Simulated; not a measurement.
# AlBH (quartet): inputs that go wrong at distance B1–Al2 = 3.141 Å

3 inputs are run for AlBH (quartet) as typed; the log has to tell whether the result can be used and what must change.

The runs use an electronic-structure code, Gaussian basis; the settings change from run to run.

26 further runs of the same task are left out: 22 that didn't finish, 4 set aside as unsound or not needed.

### Step 1. The geometry

The geometry derives from a PBE0/def2-TZVP stationary point (not a proven minimum). One bond is set to the value named and the two fragments are kept rigid.

3 atoms, charge 0, spin multiplicity 4.

Atoms are counted from 1 here; the program's logs count them from 0.

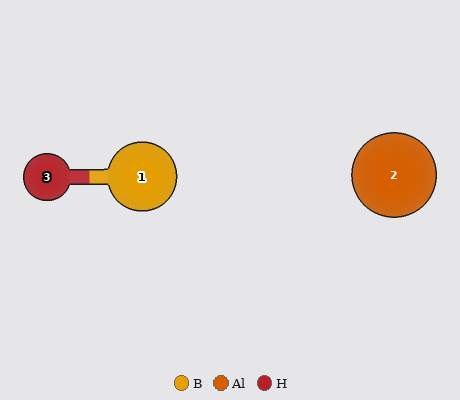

The geometry (boron amber, aluminium orange, hydrogen red); atoms are numbered from 1 in the order of the file.

Coordinates:

```xyz
3

B     0.00000    0.00000    0.65197
Al    0.00000    0.00000   -2.48903
H     0.00000    0.00000    1.83707
```

### Step 2. Input 1

File in.yaml:

```yaml
crystal:
  periodic: [false, false, false]
  atoms:
    - {symbol: B, position_ang: [0.000000, 0.000000, 0.651967]}
    - {symbol: Al, position_ang: [0.000000, 0.000000, -2.489033]}
    - {symbol: H, position_ang: [0.000000, 0.000000, 1.837067]}
basis:
  gaussian: {orbitals: def2-SVP}
magnetization: {spin_polarized: false, initial_magnetization: 3}
correlation: {method: sc_nevpt2, electrons: outside_noble_gas, active_space: {window: {electrons: 5, orbitals: 4}}}
accuracy: high
scf: {lower_state_search: off}
output: {forces: true}
```

Command:

```console
dft run in.yaml --threads 1 --pin off --events-out ev --progress --plain --max-ram 2393MiB
```

Standard output:

```text
Functional definition: HF
  name "HF"
  cite "Fock, Z. Phys. 61, 126 (1930) doi:10.1007/BF01340294"
  parent pbe
  exchange = exact_x
  correlation = 0
these checks for a lower state are left out or cut short: stability, starts, cluster_reference, orbital_swaps, neighbouring_geometries, increment
650 factors; integrals over basis functions are off by at most 3.8e-9 eV
mean field evaluation 1: about -7260.0416 eV, gradient 9.4e0 eV
mean field evaluation 2: about -7260.0527 eV, gradient 9.4e0 eV
mean field evaluation 4: about -7261.4153 eV, gradient 3.6e0 eV
mean field evaluation 8: about -7261.6459 eV, gradient 3.7e-1 eV
mean field evaluation 16: about -7261.6533 eV, gradient 6.1e-3 eV
mean field evaluation 32: about -7262.1692 eV, gradient 1.8e-8 eV
mean field -7262.16916077 eV, -266.8797941831 hartree, gradient 1.8e-8 eV, S^2 3.750000; 0 other end points of the search recorded, 0 dependent functions left out
reference -7262.16916077 eV, -266.8797941831 hartree; 11, 8 occupied and 26, 29 virtual orbitals, 650 factors
state -7262.16916077 eV, -266.8797941831 hartree
state -7262.16916077 eV, -266.8797941831 hartree; corrected -7264.12108157 eV, -266.9515259496 hartree
WARN: 1 active orbitals are nearly empty or full. The corrections depend on them more than the energy does, and are more stable in an active space without them
the calculation of the forces begins
Error: an active orbital is full or empty, and SC-NEVPT2 has no forces then: leave it out of the active space
```

It took 0.63 s on 1 thread of Arm Neoverse V1, shared host.

What is wrong: The run stopped with an error. It says: «an active orbital is full or empty, and SC-NEVPT2 has no forces then: leave it out of the active space». Cure: drop the forces, or choose an active space whose orbitals are all partly filled.

### Step 3. Input 2

File in.yaml:

```yaml
crystal:
  periodic: [false, false, false]
  atoms:
    - {symbol: B, position_ang: [0.000000, 0.000000, 0.651967]}
    - {symbol: Al, position_ang: [0.000000, 0.000000, -2.489033]}
    - {symbol: H, position_ang: [0.000000, 0.000000, 1.837067]}
basis:
  gaussian: {orbitals: def2-mTZVP}
magnetization: {spin_polarized: true, initial_magnetization: 4}
correlation: {method: ccsdt_q_b, electrons: outside_noble_gas}
```

Launched as before.

Standard output:

```text
Error: a molecule whose nuclei and cores have a total charge of 19 cannot have a net charge of 0 together with 4 unpaired electrons
```

Wall time 0.03 s (1 thread of Arm Neoverse V1, shared host).

**Diagnosis.** The run was refused. The number of unpaired electrons doesn't fit the electron count. Cure: make charge and initial_magnetization agree.

### Step 4. Input 3

File in.yaml:

```yaml
crystal:
  periodic: [false, false, false]
  atoms:
    - {symbol: B, position_ang: [0.000000, 0.000000, 0.651967]}
    - {symbol: Al, position_ang: [0.000000, 0.000000, -2.489033]}
    - {symbol: H, position_ang: [0.000000, 0.000000, 1.837067]}
basis:
  gaussian: {orbitals: cc-pVDZ, point_charges: [{charge: -1.00, position_ang: [4.333, -0.238, -0.790]}]}
magnetization: {spin_polarized: false, initial_magnetization: 3}
correlation: {method: ccsdtqp, electrons: valence, diis_vectors: 12}
```

Same command.

Standard output:

```text
Error: YAML parse error: error: line 10 column 23: unknown variant `ccsdtqp`, expected one of mp2, rpa, ccsd, ccsd_t, bccd, bccd_t, ccsdt, ccsdt_q, ccsdt_q_b, ccsdtq, fci, sc_nevpt2, fic_nevpt4_sd, fic_mrcisd_q, fic_mrcisd_q_relaxed
  --> <input>:10:23
   |
 8 |   gaussian: {orbitals: cc-pVDZ, point_charges: [{charge: -1.00, position_ang: [4.333, -…
 9 | magnetization: {spin_polarized: false, initial_magnetization: 3}
10 | correlation: {method: ccsdtqp, electrons: valence, diis_vectors: 12}
   |                       ^ unknown variant `ccsdtqp`, expected one of mp2, rpa, ccsd, ccsd_t, bccd, bccd_t, ccsdt, ccsdt_q, ccsdt_q_b, ccsdtq, fci, sc_nevpt2, fic_nevpt4_sd, fic_mrcisd_q, fic_mrcisd_q_relaxed
```

It took 0.03 s on 1 thread of Arm Neoverse V1, shared host.

Diagnosis: The run was refused. The method's name isn't one that the program knows. To mend it, name one from the list in the message.

### Step 5. How the runs ended

| input | level | ended | cause | time |
| --- | --- | --- | --- | --- |
| 1 | NEVPT2(5,4)/def2-SVP | stopped by an error | an active orbital is full or empty, and SC-NEVPT2 has no forces then: leave it out of the active space | 0.63 s |
| 2 | CCSDT(Q)/B on UHF/def2-mTZVP | refused | the number of unpaired electrons doesn't fit the electron count | 0.03 s |
| 3 | 'ccsdtqp'/cc-pVDZ | refused | the method's name isn't one that the program knows | 0.03 s |

1 stopped by an error, 2 refused.
